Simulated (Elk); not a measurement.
# A series of single points on NbTe

System: NbTe (P-6m2, 2 atoms in the cell).
Method: Kohn-Sham DFT of a periodic cell, PBE, APW+lo converged, no spin polarisation (Elk 11.2.3 (patched build)).

The 6 runs differ only in the geometry, by an even scaling of the cell at fixed fractional positions. The structure derives from a Materials Project entry.

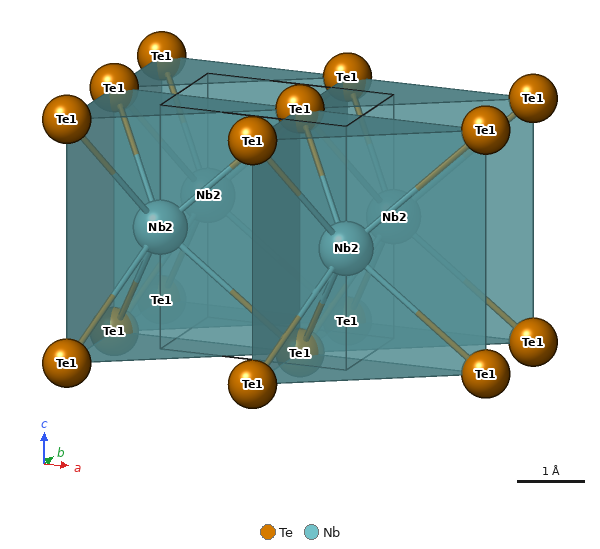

Figure 1. The structure of run 4 (polyhedral view of the cell of the calculation, seen slightly off an axis; polyhedra are completed across the faces of the cell; atoms are numbered from 1 in the order of the input). An atom can appear more than once, as a periodic image.

### Input of run 4
```
tasks
  0

xctype
  20

rgkmax
  10.0

gmaxvr
  20.0

lmaxapw
  10

lmaxo
  10

nrmtscf
  1.5

nxlo
  2

lorbcnd
  .true.

nempty
  8

epspot
  1e-06

epsengy
  1e-05

maxscl
  120

stype
  3

swidth
  0.001837466

tforce
  .true.

sppath
  './'

avec
  7.04395055891 0.00000000000 0.00000000000
  -3.52197527936 6.10024012711 0.00000000000
  0.00000000000 0.00000000000 7.02728048352

atoms
  2
  'Te.in'
  1
  0.6666666667 0.3333333333 0.0000000000   0.000 0.000 0.000
  'Nb.in'
  1
  0.0000000000 0.0000000000 0.5000000000   0.000 0.000 0.000

ngridk
  8 8 7
```

Command:
```bash
OMP_NUM_THREADS=2 elk
```

Lattice vectors (Å) and fractional positions of run 4:
```
   3.727498    0.000000    0.000000
  -1.863749    3.228108    0.000000
   0.000000    0.000000    3.718677
Te  0.666667  0.333333  0.000000
Nb  0.000000  0.000000  0.500000
```

Run 3 differs from it as follows:
```diff
-  7.04395055891 0.00000000000 0.00000000000
-  -3.52197527936 6.10024012711 0.00000000000
-  0.00000000000 0.00000000000 7.02728048352
+  6.95064221383 0.00000000000 0.00000000000
+  -3.47532110682 6.01943272985 0.00000000000
+  0.00000000000 0.00000000000 6.93419296012
```

### Results, with one run withheld

```tsv
run	volume per atom (Å³)	free energy per atom, from the lowest run given (meV)
1	20.618	23.48
2	21.057	6.18
3	21.496	?
4	22.373	0.00
5	22.812	10.55
6	23.250	26.30
```

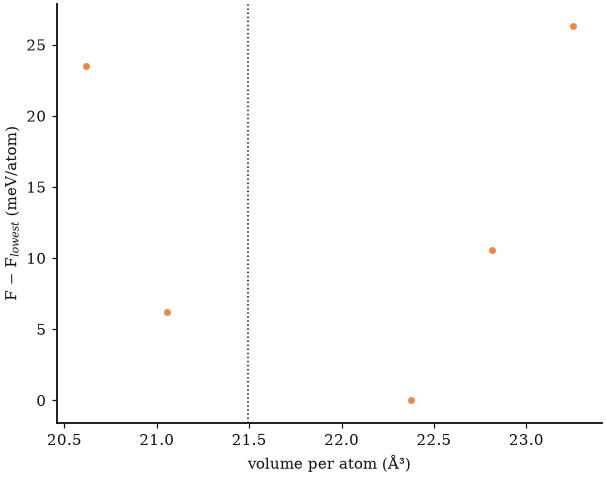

Figure 2. Free energy per atom of the runs given; the dotted line marks run 3.

What should run 3 give?

A cubic polynomial in V^(−2/3) (the Birch–Murnaghan form), fitted to the 5 runs given, misses them by at most 0.01 meV per atom. With x = V^(−2/3) − 0.12743 Å⁻², it reads F = −4.5098 − 1359 x + 1.1332e+06 x² + 2.6547e+06 x³ (meV per atom). At run 3 it gives −2.93 meV per atom, and the run itself gives −2.92. The fit has its minimum at 21.829 Å³ per atom, where V d²F/dV² gives 122 GPa. Cell shape and fractional positions are held, so this is the stiffness under even scaling; the relaxed bulk modulus wasn't computed.

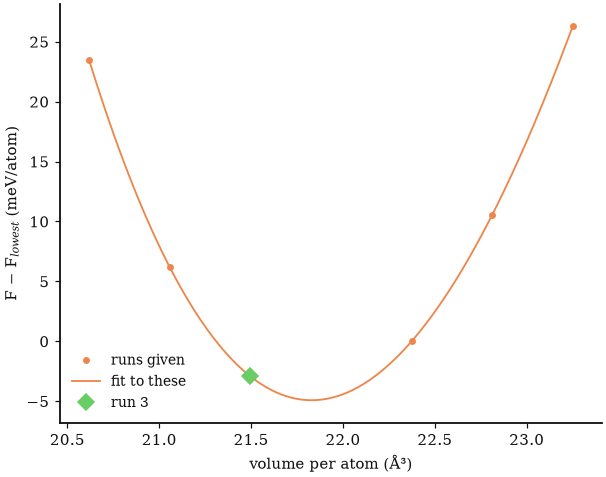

Figure 3. The fit and the withheld run.

### End of the output (run 3)
```
[...]
 core                        :    64.00000000
 valence                     :    29.00000000
 interstitial                :    4.173704820
 muffin-tins (core leakage)
  species : 1 (Te)
   atom 1                    :    49.85847040     (  0.7081172205E-03)
  species : 2 (Nb)
   atom 1                    :    38.96782478     (  0.8684412691E-06)
 total in muffin-tins        :    88.82629518
 total calculated charge     :    92.99928880
 total charge                :    93.00000000
 error                       :   0.7112015346E-03

┌──────────────────────────────┐
│ Self-consistent loop stopped │
└──────────────────────────────┘

Warning : core states of species 1 leak from the muffin-tin :   0.7081172205E-03

Wrote STATE.OUT

Warning : forces can be off the total's slope at a low rgkmax or by a GGA

Forces :
 species :    1 (Te)
  atom :    1
   Hellmann-Feynman          :     0.00000000    0.00000000    0.00000000
   IBS                       :    -0.00000000   -0.00000000    0.00000000
   total force               :     0.00000000    0.00000000    0.00000000
   total magnitude           :     0.00000000
 species :    2 (Nb)
  atom :    1
   Hellmann-Feynman          :    -0.00000000    0.00000000    0.00000000
   IBS                       :     0.00000000   -0.00000000    0.00000000
   total force               :    -0.00000000   -0.00000000    0.00000000
   total magnitude           :     0.00000000
```

The program warns: core states of species 1 leak from the muffin-tin; forces can be off the total's slope: 2 to 8 per cent in diamond at rgkmax 7 and under, 4e-4 Ha/bohr in iron by PBE: check them with a larger rgkmax.

Cost: 6 timed runs behind this (PBE equation of state; inputs of 2 atoms) took 3 to 3.7 min of wall time each (median 3.3 min), on 2 threads of Arm Neoverse V1. The hosts were shared, so the times are rough.
